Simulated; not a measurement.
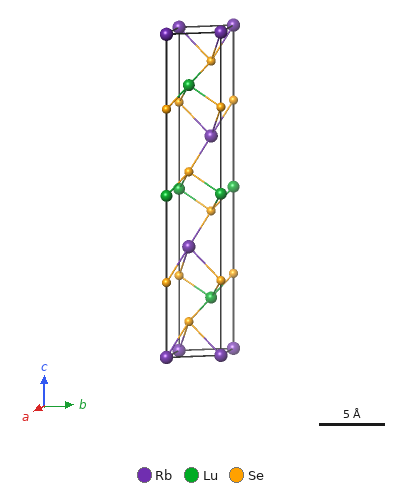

Fig. 1: The input geometry (ball-and-stick view of the cell 3 times as large as that of the calculation, set on its symmetry axes, seen slightly off an axis). An atom can appear more than once, as a periodic image. Near neighbours in the periodic cell (some may lie outside the picture): Rb has 6 Se at 3.59 Å; Lu has 6 Se at 3.01 Å; Se has 3 Lu at 3.01 Å and 3 Rb at 3.59 Å.

Single-point calculation, with input and output: RbLuSe$_{2}$

RbLuSe$_{2}$ (R-3m, 4 atoms in the cell), computed with DFT PBE, scalar-relativistic, plane waves, PAW, no spin polarisation.

The structure derives from an entry of the Crystallography Open Database.

## Input file
```yaml
crystal:
  lattice:
    - [-2.1940711478, 3.8002427034, 0.0]
    - [-4.3881422956, 0.0, 0.0]
    - [-2.1940711478, 1.2667475678, 8.3645398175]
  atoms:
    - { symbol: Rb, position: [0.0, 0.0, 0.0] }
    - { symbol: Lu, position: [0.5, 0.5, 0.5] }
    - { symbol: Se, position: [0.76821, 0.76821, 0.69537] }
    - { symbol: Se, position: [0.23179, 0.23179, 0.30463] }
basis:
  ecutwfc: 500
  fft_grid_basis: typed
kpoints:
  mp_grid: { grid: [9, 9, 8] }
hamiltonian:
  xc: pbe
  pseudopotentials: { kind: paw }
scf:
  occupations: { method: gaussian, width: 0.05 }
output:
  forces: true
  stress: true
  eigenvalues: true
  bader: true
  write_density: true
  volumetric_format: npy
  elf: true
```

Run as:
```bash
dft run input.yaml --threads 1 --pin off --max-ram 2560MiB --backend cpu --events-out ev --progress --plain --runs-dir out
```

## The program's output
```
Warning: crystal.symmetry: narrowed to the stabiliser of the k-point mesh — unitary ops 12 → 4; excluded 8 operations that carry a point of the 9×9×8 mesh (shift [0, 0, 0]) off the mesh (the run samples exactly the mesh kpoints.mp_grid names, as under crystal.symmetry.detect: false, and its converged state has the mesh's symmetry, not the crystal's; ε∞, the Born charges and the force constants of a linear response (`dielectric:` by the response, `phonons.method: dfpt`) are averaged over those of the crystal's operations that the state keeps within a tolerance, where `mesh_tensors`, `unaveraged_element` or `gamma_mean_max_change_ev_ang2` stands beside them; a row that `dielectric.field_direction` solves alone is averaged likewise, with nothing beside; a Γ-centred mesh of equal divisions is mapped onto itself by every operation and keeps the whole group, as does a half-shifted one under kpoints.further_shifts: images)
Engine: dft, aarch64-unknown-linux-gnu
Pseudopotentials: kind: paw
Pseudopotential: Rb, paw, valence charge 9, recommended cutoff 420 eV (normal), Rb.paw
Pseudopotential: Lu, paw, valence charge 25, recommended cutoff 420 eV (normal), Lu.paw
Pseudopotential: Se, paw, valence charge 16, recommended cutoff 420 eV (normal), Se.paw
Functional definition: PBE
  parameter kappa = 0.804
  parameter beta = 0.06672455060314922
  exchange = pbe_x(kappa = kappa, mu = beta*pi^2/3)
  correlation = pbe_c(beta = beta)
Crystal: 4 atoms, lattice volume = 139.487 Å³
Basis set: ecut = 500 eV, 3493 PW (Γ), exchange–correlation on 72×72×128 points (8 copies of the dense FFT grid, shifted against one another)
Bands: 40, of which v1, the nominal top of the filled ones, is band 33 counted from 1 (32 counted from 0)
Symmetry: 4 space group operations
k-points: 185 of 648
Non-local potential: Rb, projectors of the file, l = 0: 3, l = 1: 2, l = 2: 2
Non-local potential: Lu, projectors of the file, l = 0: 3, l = 1: 2, l = 2: 2, l = 3: 3
Non-local potential: Se, projectors of the file, l = 0: 2, l = 1: 2, l = 2: 3, l = 3: 1
PAW form: soft (Blöchl's): semilocal exchange-correlation on the pseudo side does not see the compensation charge
PAW one-centre angular grid: Rb, 110 points (default); XC on 64 Gauss nodes
PAW one-centre angular grid: Lu, 590 points (default); XC on 64 Gauss nodes
PAW one-centre angular grid: Se, 590 points (default); XC on 64 Gauss nodes
Initial density: superposition of atomic densities (neutral atoms: chi_scale 0, normalization atom), corrected by the library's trained network
Initial wavefunctions: pseudopotential atomic-orbital guess
Functional: x = pbe(κ = 0.804, μ = 0.2195149727645171), c = pbe(β = 0.06672455060314922)
SCF iter   1: F=—  HF=-28944.294800 eV  |F-HF|=—  |Δ(HF+E_count)|=         —  Δρ=1.21e-3  dr2=5.96e-3  ethr=1.77e-3  ⟨swp⟩=7.6  Hψ=30139  notcnv=0  defer=2
preconditioner: auto → Resta (q_TF=auto, 2.408 Å⁻¹)  ε∞=4.8  [insulator: Δε(μ)=2.080 eV  Ē_g=9.624 eV  σ=0.050 eV  W_gap=1.00  n_scr=30 (ndim 8)  ℏωp=18.9 eV  f_vac=0.137  D(μ)=0.00/eV (n_scr^D=0)  ε∞_Penn≈4.8]
SCF iter   2: F=—  HF=-28944.295000 eV  |F-HF|=—  |Δ(HF+E_count)|=   2.00e-4  Δρ=4.37e-4  dr2=5.51e-4  ethr=9.03e-6  ⟨swp⟩=2.7  Hψ=13640  notcnv=0  defer=27
SCF iter   3: F=—  HF=-28944.295033 eV  |F-HF|=—  |Δ(HF+E_count)|=   3.35e-5  Δρ=2.06e-4  dr2=6.97e-5  ethr=8.36e-7  ⟨swp⟩=2.0  Hψ=10438  notcnv=0  defer=27
SCF iter   4: F=—  HF=-28944.295032 eV  |F-HF|=—  |Δ(HF+E_count)|=   1.52e-6  Δρ=1.33e-4  dr2=2.24e-5  ethr=1.06e-7  ⟨swp⟩=2.0  Hψ=13054  notcnv=0  defer=27
SCF iter   5: F=—  HF=-28944.295041 eV  |F-HF|=—  |Δ(HF+E_count)|=   9.21e-6  Δρ=5.33e-5  dr2=4.27e-6  ethr=3.40e-8  ⟨swp⟩=2.0  Hψ=10173  notcnv=0  defer=27
SCF iter   6: F=—  HF=-28944.295046 eV  |F-HF|=—  |Δ(HF+E_count)|=   4.82e-6  Δρ=1.37e-5  dr2=3.69e-7  ethr=6.47e-9  ⟨swp⟩=2.0  Hψ=13054  notcnv=0  defer=27
SCF iter   7: F=-28944.295046 eV  HF=-28944.295046 eV  |F-HF|=6.20e-8  |Δ(HF+E_count)|=   3.48e-7  Δρ=5.61e-6  dr2=7.00e-8  ethr=1.52e-10  ⟨swp⟩=10.1  Hψ=38729  notcnv=0
SCF 1 converged in 7 iterations: F = -28944.295046 eV  dr2 = 7.00e-8
  greatest PAW one-centre occupation: 1.000 electrons in one spin orbital (limit 2), on the Se atom at site 3 (counted from 0), in its partial waves of l = 2
SCF converged after 7 iterations
Free energy (F): -28944.295046 eV
Harris-Foulkes:  -28944.295046 eV  (|F-HF|=6.20e-8)
Internal energy: -28944.295046 eV  (E = F + TS)
E sigma→0 (E₀):  -28944.295046 eV
Fermi energy:    6.926494 eV
--- Per-component energies (eV) ---
  E_band       = -1047.269276
  E_kinetic    = 839.995501
  E_local      = -15810.697115  (includes V_loc(G=0)·N_el)
  E_nonlocal   = -442.750274
  E_hartree    = 7099.326737
  E_xc         = -555.659582
  E_vxc        = -589.433089  (∫ρ·V_xc dr)
  E_paw        = -13813.433678  (= ΣΔE_a)
  E_vpaw       = 756.958694  (= ΣTr[D̂ρ^β])
  E_aug_tail   = -0.000406  (compensation charges beyond the density's cutoff)
  E_ewald      = -6261.076230
  E_smearing   = -0.000000  (= −TS)
  E_closure    = 0.000000  (closes the sum)
  Σ components = -28944.295046   (vs F -28944.295046, Δ=0.00e0)
--- Forces (eV/Å), atoms counted from 1 ---
  atom   1  Rb     0.00000000     0.00000000     0.00000000
  atom   2  Lu    -0.00000000     0.00000000     0.00000000
  atom   3  Se    -0.00000006     0.00000003    -0.71058133
  atom   4  Se     0.00000006    -0.00000003     0.71058133
  max |Σ_I F_I| component: 0.00e0 eV/Å
--- Stress (GPa, compression-positive) ---
       -5.029327      -0.000000      -0.000000
       -0.000000      -5.029327       0.000000
       -0.000000       0.000000      -5.093291
  P = ⅓ Tr σ = -5.0506 GPa (-50.506 kbar)
--- Band table (eV; the first three rows and the last of 185) ---
  k-point 0: bands = ["-50.2511", "-40.0149", "-40.0149", "-40.0148", "-40.0148", "-40.0116", "-40.0116", "-40.0115", "-40.0115", "-40.0095", "-40.0095", "-20.8846", "-20.8276", "-20.8276", "-20.5810", "-5.5842", "-5.3976", "-4.6049", "-4.6049", "-4.3010", "1.0469", "1.0525", "1.0525", "1.0595", "1.0595", "1.0647", "1.0792", "3.0849", "4.6714", "4.6714", "5.5932", "5.8794", "5.8794", "7.9728", "8.9131", "9.0941", "9.0941", "10.4567", "10.7321", "10.7321"]
  k-point 1: bands = ["-50.2511", "-40.0149", "-40.0149", "-40.0148", "-40.0148", "-40.0116", "-40.0116", "-40.0115", "-40.0115", "-40.0095", "-40.0095", "-20.8846", "-20.8276", "-20.8276", "-20.5810", "-5.6245", "-5.3435", "-4.6049", "-4.6049", "-4.3166", "1.0469", "1.0525", "1.0525", "1.0595", "1.0595", "1.0643", "1.0792", "3.1202", "4.6760", "4.6760", "5.4793", "5.8693", "5.8693", "8.1070", "8.9422", "9.0984", "9.0984", "10.4174", "10.7769", "10.7769"]
  k-point 2: bands = ["-50.2511", "-40.0149", "-40.0149", "-40.0148", "-40.0148", "-40.0116", "-40.0116", "-40.0115", "-40.0115", "-40.0095", "-40.0095", "-20.8846", "-20.8276", "-20.8276", "-20.5810", "-5.6855", "-5.2466", "-4.6049", "-4.6049", "-4.3571", "1.0468", "1.0525", "1.0525", "1.0595", "1.0595", "1.0634", "1.0792", "3.2140", "4.6875", "4.6875", "5.2253", "5.8449", "5.8449", "8.3811", "9.0717", "9.1089", "9.1089", "10.3314", "10.8955", "10.8955"]
  k-point 184: bands = ["-50.2507", "-40.0149", "-40.0148", "-40.0148", "-40.0148", "-40.0116", "-40.0116", "-40.0116", "-40.0115", "-40.0095", "-40.0095", "-20.8782", "-20.8580", "-20.8372", "-20.5624", "-5.3425", "-5.1175", "-4.7050", "-4.6713", "-4.5259", "1.0482", "1.0516", "1.0562", "1.0617", "1.0687", "1.0712", "1.0733", "3.0878", "3.8153", "4.6761", "4.6945", "4.8568", "4.8941", "8.6020", "9.8796", "10.1172", "10.3109", "10.8819", "11.0678", "11.4045"]
--- Bader charges: 4 sites ---
  site symbol  charge [e]  shift [e]
     0     Rb      0.7937     0.0000
     1     Lu      1.8968     0.0000
     2     Se     -1.3453     0.0000
     3     Se     -1.3452     0.0000
  estimated error of the sums over rays = 4.3e-4 e
```

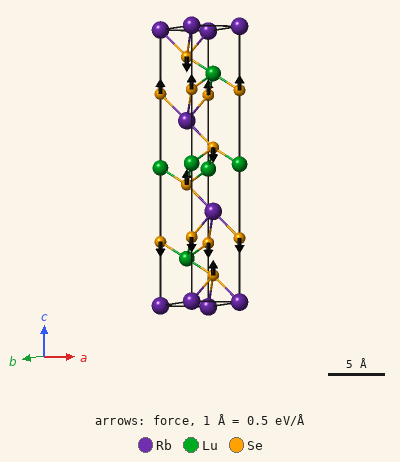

Fig. 2: Forces on the atoms as black arrows (ball-and-stick view of the cell 3 times as large as that of the calculation, set on its symmetry axes, seen at an oblique angle). The largest act on Se3, Se4 (0.71 eV/Å). Atoms are counted from 1 in the order of the input and aren't labelled in the picture. The geometry is not a stationary point of this energy.

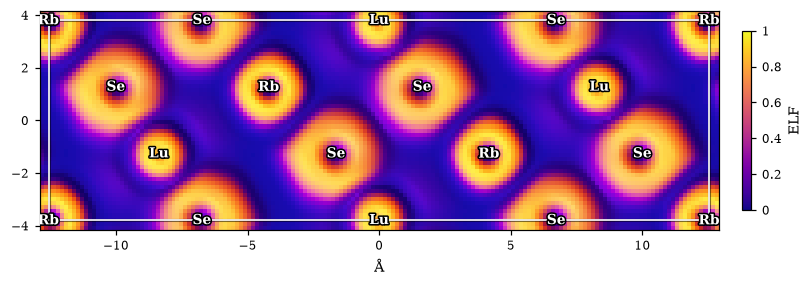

Fig. 3: ELF on the (110) plane of the conventional cell. The section cuts through Rb, Lu and Se sites. Lu–Se (3.01 Å): the ELF is about 0.45 at the midpoint, as expected for ionic bonding with no shared pair. The strong features right at Rb and Lu lie inside the PAW spheres (semicore, d or f shells) and say nothing about bonding. In a PAW calculation such maps are meaningful between the atoms, not at the nuclei.

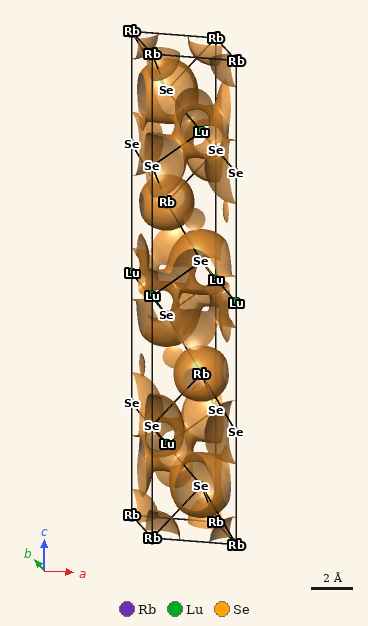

Fig. 4: Isosurface of the valence charge density (pseudo) at 0.1 e/Å³ (orange), seen slightly off an axis. Sticks mark near contacts. The outline is the cell set on symmetry axes. At this value the density is joined into sheets; it holds about 95 % of the electrons treated as valence (semicore included). It is pinched off along the Rb–Se (3.59 Å) contacts. On the grid the lowest density along these lines, outside the cores, is 0.22 e/Å³ (Lu–Se, 3.01 Å) and 0.06 e/Å³ (Rb–Se, 3.59 Å).

## Summary

```csv
quantity,value
outcome,converged
space group (tolerance 0.01 Å),R-3m (166)
electrons treated,66
free energy,−28944.2950 eV
Fermi energy,6.926 eV
gap on the k-point mesh,2.09 eV
pressure,−5.05 GPa
largest force (length of the vector),0.711 eV/Å
hardware,"1 thread of Arm Neoverse N1, 98 GiB of memory available, shared host"
wall time,2.9 min
peak memory,1 GiB
```

Warnings of the run: the k-point mesh lowers the symmetry that the run can use. The cell is under a tension of 5.1 GPa at this level, so it is not at its equilibrium volume.
